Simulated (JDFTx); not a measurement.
## Geometry relaxation of TiPd (part 2 of 2)

Continued. System: TiPd (Pm-3m, 2 atoms in the cell). Method: Kohn-Sham DFT of a periodic cell, TPSS, SG15-PBE-1.2, no spin polarisation (JDFTx 1.7.0 (patched build)); cutoff 1088.45 eV, 3×3×3 k-mesh, fermi-dirac of 0.05 eV. The structure derives from an entry of the Crystallography Open Database. The settings are looser than a standard set-up, so the numbers are not reference values.

Geometry of the input (Å; fractional positions):
```
3.1800  0.0000  0.0000
0.0000  3.1800  0.0000
0.0000  0.0000  3.1800
Pd 0.0000  0.0000  0.0000
Ti 0.5000  0.5000  0.5000
```

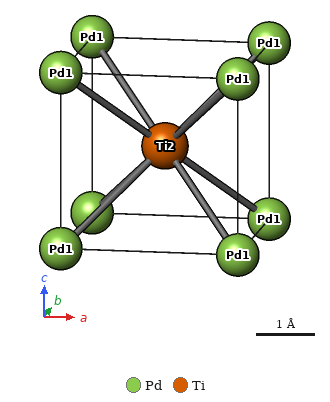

**Figure 1.** The geometry at step 2 of the log (ball-and-stick view of the cell of the calculation, seen slightly off an axis; atoms are numbered from 1 in the order of the input).

### The program's output, continued
```
# Ionic positions in lattice coordinates:
ion Pd   0.000000000000000   0.000000000000000   0.000000000000000 1
ion Ti   0.500000000000000   0.500000000000000   0.500000000000000 1

# Forces in Cartesian coordinates:
force Pd  -0.000000000000000  -0.000000000000000  -0.000000000000000 1
force Ti   0.000000000000000   0.000000000000000  -0.000000000000000 1

# Energy components:
   Eewald =     -139.7590602275133449
       EH =       38.8895107798630804
     Eloc =     -125.7263995316807552
      Enl =       -2.6518186313211962
      Exc =      -19.4904025595744557
       KE =       64.3879103996265485
-------------------------------------
     Etot =     -184.3502597706001040
       TS =        0.0014936294149530
-------------------------------------
        F =     -184.3517534000150704

LatticeMinimize: Iter:   1  F: -184.351753400015070  |grad|_K:  8.175e-03  alpha:  3.000e+00  linmin: -1.000e+00

-------- Electronic minimization -----------
Will mix electronic and kinetic density at each iteration.
	FillingsUpdate:  mu: +0.643855431  nElectrons: 30.000000
	FillingsUpdate:  mu: +0.678572557  nElectrons: 30.000000
SCF: Cycle:  0   F: -184.307495851800098   dF: +2.775e-02   |Residual|: 9.157e-01   |deigs|: 8.525e-04
	FillingsUpdate:  mu: +0.667122052  nElectrons: 30.000000
SCF: Cycle:  1   F: -184.323542774315911   dF: -1.605e-02   |Residual|: 4.311e-01   |deigs|: 4.027e-02
	FillingsUpdate:  mu: +0.663527423  nElectrons: 30.000000
[... 10 further cycles ...]
SCF: Cycle: 12   F: -184.352110134522690   dF: -3.103e-10   |Residual|: 1.814e-05   |deigs|: 1.015e-06
	FillingsUpdate:  mu: +0.664295820  nElectrons: 30.000000
SCF: Cycle: 13   F: -184.352110134747534   dF: -2.248e-10   |Residual|: 5.484e-06   |deigs|: 2.592e-07
SCF: Converged (|Delta E|<1.000000e-09 for 2 iters).

Setting wave functions to eigenvectors of Hamiltonian
# Lattice vectors:
R =
[      5.93923            0            0  ]
[            0      5.93923            0  ]
[            0            0      5.93923  ]
unit cell volume = 209.503

# Strain tensor in Cartesian coordinates:
[   -0.0116645            0            0  ]
[            0   -0.0116645            0  ]
[            0            0   -0.0116645  ]

# Stress tensor in Cartesian coordinates [Eh/a0^3]:
[ -3.52586e-06            0            0  ]
[            0 -3.52586e-06            0  ]
[            0            0 -3.52586e-06  ]

# Ionic positions in lattice coordinates:
ion Pd   0.000000000000000   0.000000000000000  -0.000000000000000 1
ion Ti   0.500000000000000   0.500000000000000   0.500000000000000 1

# Forces in Cartesian coordinates:
force Pd   0.000000000000000   0.000000000000000   0.000000000000000 1
force Ti   0.000000000000000   0.000000000000000   0.000000000000000 1

# Energy components:
   Eewald =     -140.9518273233156833
       EH =       38.2532612386348347
     Eloc =     -123.9263182590806167
      Enl =       -2.6454765685808557
      Exc =      -19.5100281220441154
       KE =       64.4297250147935756
-------------------------------------
     Etot =     -184.3506640195928412
       TS =        0.0014461151547032
-------------------------------------
        F =     -184.3521101347475337

LatticeMinimize: Iter:   2  F: -184.352110134747534  |grad|_K:  2.129e-04  alpha:  1.000e+00  linmin:  1.000e+00

-------- Electronic minimization -----------
Will mix electronic and kinetic density at each iteration.
	FillingsUpdate:  mu: +0.664295820  nElectrons: 30.000000
	FillingsUpdate:  mu: +0.663464546  nElectrons: 30.000000
SCF: Cycle:  0   F: -184.352086313096180   dF: +1.443e-05   |Residual|: 2.113e-02   |deigs|: 4.654e-07
	FillingsUpdate:  mu: +0.663733455  nElectrons: 30.000000
SCF: Cycle:  1   F: -184.352096671468018   dF: -1.036e-05   |Residual|: 9.189e-03   |deigs|: 9.356e-04
	FillingsUpdate:  mu: +0.663834916  nElectrons: 30.000000
[... 4 further cycles ...]
SCF: Cycle:  6   F: -184.352110362162733   dF: -6.865e-10   |Residual|: 5.973e-05   |deigs|: 4.991e-06
	FillingsUpdate:  mu: +0.663800367  nElectrons: 30.000000
SCF: Cycle:  7   F: -184.352110362601991   dF: -4.393e-10   |Residual|: 4.490e-05   |deigs|: 3.037e-06
SCF: Converged (|Delta E|<1.000000e-09 for 2 iters).

Setting wave functions to eigenvectors of Hamiltonian
# Lattice vectors:
R =
[      5.94044            0            0  ]
[            0      5.94044            0  ]
[            0            0      5.94044  ]
unit cell volume = 209.632

# Strain tensor in Cartesian coordinates:
[    -0.011463            0            0  ]
[            0    -0.011463            0  ]
[            0            0    -0.011463  ]

# Stress tensor in Cartesian coordinates [Eh/a0^3]:
[ -4.37454e-07            0            0  ]
[            0 -4.37454e-07            0  ]
[            0            0 -4.37454e-07  ]

# Ionic positions in lattice coordinates:
ion Pd   0.000000000000000   0.000000000000000  -0.000000000000000 1
ion Ti   0.500000000000000   0.500000000000000   0.500000000000000 1

# Forces in Cartesian coordinates:
force Pd   0.000000000000000   0.000000000000000   0.000000000000000 1
force Ti  -0.000000000000000  -0.000000000000000   0.000000000000000 1

# Energy components:
   Eewald =     -140.9231001101006200
       EH =       38.2684232196725986
     Eloc =     -123.9694487554262849
      Enl =       -2.6456206174441395
      Exc =      -19.5095383289061353
       KE =       64.4286213961340337
-------------------------------------
     Etot =     -184.3506631960705135
       TS =        0.0014471665314765
-------------------------------------
        F =     -184.3521103626019908

LatticeMinimize: Iter:   3  F: -184.352110362601991  |grad|_K:  2.643e-05  alpha:  1.000e+00  linmin: -1.000e+00

-------- Electronic minimization -----------
Will mix electronic and kinetic density at each iteration.
	FillingsUpdate:  mu: +0.663800367  nElectrons: 30.000000
	FillingsUpdate:  mu: +0.663690871  nElectrons: 30.000000
SCF: Cycle:  0   F: -184.352109910484188   dF: +2.818e-07   |Residual|: 2.828e-03   |deigs|: 8.103e-09
	FillingsUpdate:  mu: +0.663725607  nElectrons: 30.000000
SCF: Cycle:  1   F: -184.352110099740003   dF: -1.893e-07   |Residual|: 1.266e-03   |deigs|: 1.275e-04
	FillingsUpdate:  mu: +0.663739238  nElectrons: 30.000000
[... 2 further cycles ...]
SCF: Cycle:  4   F: -184.352110359804783   dF: -6.829e-10   |Residual|: 3.218e-05   |deigs|: 2.147e-06
	FillingsUpdate:  mu: +0.663735123  nElectrons: 30.000000
SCF: Cycle:  5   F: -184.352110359919863   dF: -1.151e-10   |Residual|: 1.162e-05   |deigs|: 1.127e-06
SCF: Converged (|Delta E|<1.000000e-09 for 2 iters).

Setting wave functions to eigenvectors of Hamiltonian
LatticeMinimize: 	Wolfe criterion not satisfied: alpha: 1  (E-E0)/|gdotd0|: 0.366401  gdotd/gdotd0: -0.728078 (taking cubic step)

-------- Electronic minimization -----------
Will mix electronic and kinetic density at each iteration.
	FillingsUpdate:  mu: +0.663735123  nElectrons: 30.000000
	FillingsUpdate:  mu: +0.663815913  nElectrons: 30.000000
SCF: Cycle:  0   F: -184.352110128895788   dF: +1.416e-07   |Residual|: 2.080e-03   |deigs|: 4.478e-09
	FillingsUpdate:  mu: +0.663789743  nElectrons: 30.000000
SCF: Cycle:  1   F: -184.352110228769703   dF: -9.987e-08   |Residual|: 9.113e-04   |deigs|: 9.219e-05
	FillingsUpdate:  mu: +0.663779852  nElectrons: 30.000000
[... 2 further cycles ...]
SCF: Cycle:  4   F: -184.352110362699477   dF: -3.614e-10   |Residual|: 2.442e-05   |deigs|: 1.601e-06
	FillingsUpdate:  mu: +0.663782929  nElectrons: 30.000000
SCF: Cycle:  5   F: -184.352110362763028   dF: -6.355e-11   |Residual|: 9.383e-06   |deigs|: 7.580e-07
SCF: Converged (|Delta E|<1.000000e-09 for 2 iters).

Setting wave functions to eigenvectors of Hamiltonian
# Lattice vectors:
R =
[      5.94048            0            0  ]
[            0      5.94048            0  ]
[            0            0      5.94048  ]
unit cell volume = 209.636

# Strain tensor in Cartesian coordinates:
[   -0.0114564            0            0  ]
[            0   -0.0114564            0  ]
[            0            0   -0.0114564  ]

# Stress tensor in Cartesian coordinates [Eh/a0^3]:
[  1.10916e-07            0            0  ]
[            0  1.10916e-07            0  ]
[            0            0  1.10916e-07  ]

# Ionic positions in lattice coordinates:
ion Pd   0.000000000000000   0.000000000000000  -0.000000000000000 1
ion Ti   0.500000000000000   0.500000000000000   0.500000000000000 1

# Forces in Cartesian coordinates:
force Pd  -0.000000000000000  -0.000000000000000   0.000000000000000 1
force Ti   0.000000000000000   0.000000000000000  -0.000000000000000 1

# Energy components:
   Eewald =     -140.9221594963532880
       EH =       38.2689901872844800
     Eloc =     -123.9709751254734442
      Enl =       -2.6456245451442784
      Exc =      -19.5095316740780511
       KE =       64.4286374848412038
-------------------------------------
     Etot =     -184.3506631689233757
       TS =        0.0014471938396384
-------------------------------------
        F =     -184.3521103627630282

LatticeMinimize: Iter:   4  F: -184.352110362763028  |grad|_K:  6.702e-06  alpha:  2.509e-01  linmin:  1.000e+00
LatticeMinimize: Converged (|Delta F|<1.000000e-06 for 2 iters).

Dumping 'run.eigStats' ...
	eMin: -2.492365 at state 0 ( [ +0.000000 +0.000000 +0.000000 ] spin 0 )
	HOMO: +0.657422 at state 3 ( [ +0.333333 +0.333333 +0.333333 ] spin 0 )
	mu  : +0.663783
	LUMO: +0.664114 at state 2 ( [ +0.000000 +0.333333 +0.333333 ] spin 0 )
	eMax: +1.107880 at state 1 ( [ +0.000000 +0.000000 +0.333333 ] spin 0 )
	HOMO-LUMO gap: +0.006692
	Optical gap  : +0.026337 at state 1 ( [ +0.000000 +0.000000 +0.333333 ] spin 0 )
Done!
```

### Trajectory as extended XYZ (Å, eV, eV/Å), 5 frames, from step=0 to step=4
```
2
Lattice="3.1800 0.0000 0.0000 0.0000 3.1800 0.0000 0.0000 0.0000 3.1800" Properties=species:S:1:pos:R:3:forces:R:3 step=0 energy=-5016.45787
Pd    0.0000    0.0000    0.0000    0.0000   0.0000   0.0000
Ti    1.5900    1.5900    1.5900    0.0000   0.0000   0.0000
2
Lattice="3.1697 0.0000 0.0000 0.0000 3.1697 0.0000 0.0000 0.0000 3.1697" Properties=species:S:1:pos:R:3:forces:R:3 step=1 energy=-5016.46677
Pd    0.0000    0.0000    0.0000    0.0000   0.0000   0.0000
Ti    1.5849    1.5849    1.5849    0.0000   0.0000   0.0000
2
Lattice="3.1429 0.0000 0.0000 0.0000 3.1429 0.0000 0.0000 0.0000 3.1429" Properties=species:S:1:pos:R:3:forces:R:3 step=2 energy=-5016.47647
Pd    0.0000    0.0000    0.0000    0.0000   0.0000   0.0000
Ti    1.5715    1.5715    1.5715    0.0000   0.0000   0.0000
2
Lattice="3.1435 0.0000 0.0000 0.0000 3.1435 0.0000 0.0000 0.0000 3.1435" Properties=species:S:1:pos:R:3:forces:R:3 step=3 energy=-5016.47648
Pd    0.0000    0.0000    0.0000    0.0000   0.0000   0.0000
Ti    1.5718    1.5718    1.5718    0.0000   0.0000   0.0000
2
Lattice="3.1436 0.0000 0.0000 0.0000 3.1436 0.0000 0.0000 0.0000 3.1436" Properties=species:S:1:pos:R:3:forces:R:3 step=4 energy=-5016.47648
Pd    0.0000    0.0000    0.0000    0.0000   0.0000   0.0000
Ti    1.5718    1.5718    1.5718    0.0000   0.0000   0.0000
```

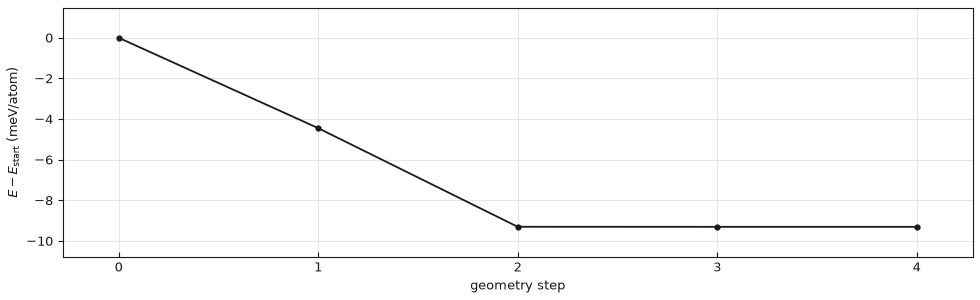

**Figure 2.** Progress of the relaxation, step by step (steps are counted from 0).

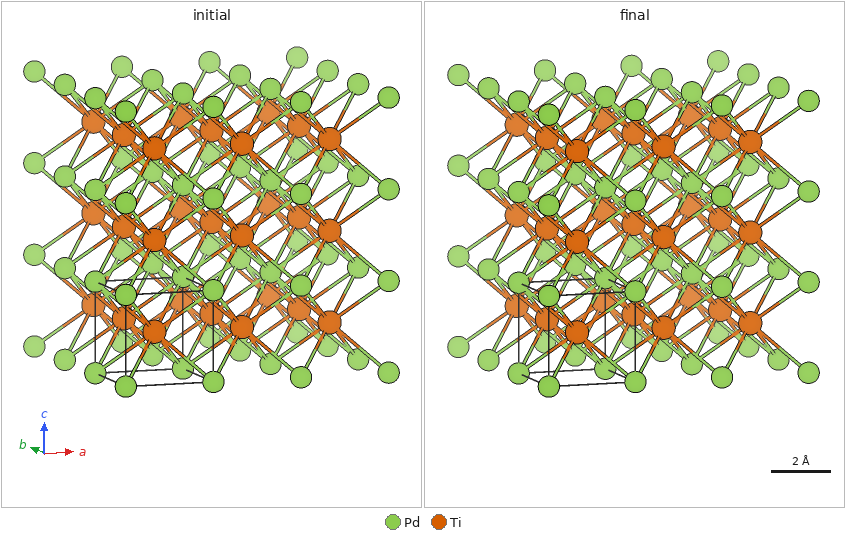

**Figure 3.** Before (left) and after (right) the relaxation, at one scale (ball-and-stick view of the cell of the calculation, repeated 3 × 3 × 3, seen slightly off an axis). The atoms keep their places relative to the cell (all moves are under 0.005 Å). Cell: a = b = c 3.180 → 3.144 Å (−1.1 %). Volume −3.4 %. Among the contacts that change: Pd1–Ti2 2.754 → 2.722 Å. The space group stays Pm-3m (No. 221). Over 4 geometry steps the energy falls by 9.3 meV per atom. All forces vanish by symmetry, so only the cell relaxes. (Atoms are counted from 1 in the order of the input.)

### Key numbers

| quantity | value |
| --- | --- |
| outcome | converged |
| space group (tolerance 0.01 Å) | Pm-3m (221) |
| electrons treated | 30 |
| free energy | −5016.4765 eV |
| Fermi energy | 18.062 eV |
| gap on the k-point mesh | none (metallic) |
| pressure | 0.00 GPa |
| final volume | 31.06 Å³ |
| largest force (length of the vector) at the end | under 0.001 eV/Å |
| final cell | a = 3.144 Å, b = 3.144 Å, c = 3.144 Å, α = 90.00°, β = 90.00°, γ = 90.00° |

### Notes

Settings chosen away from the usual ones: functional set to TPSS. The settings depart from the standard set-up of this series, which can bear on the numbers. Points of doubt noted for this run: coarse mesh; metagga forces on grid.

Hardware used: one thread of Intel Xeon 6975P-C (Granite Rapids). The host was shared with other jobs.
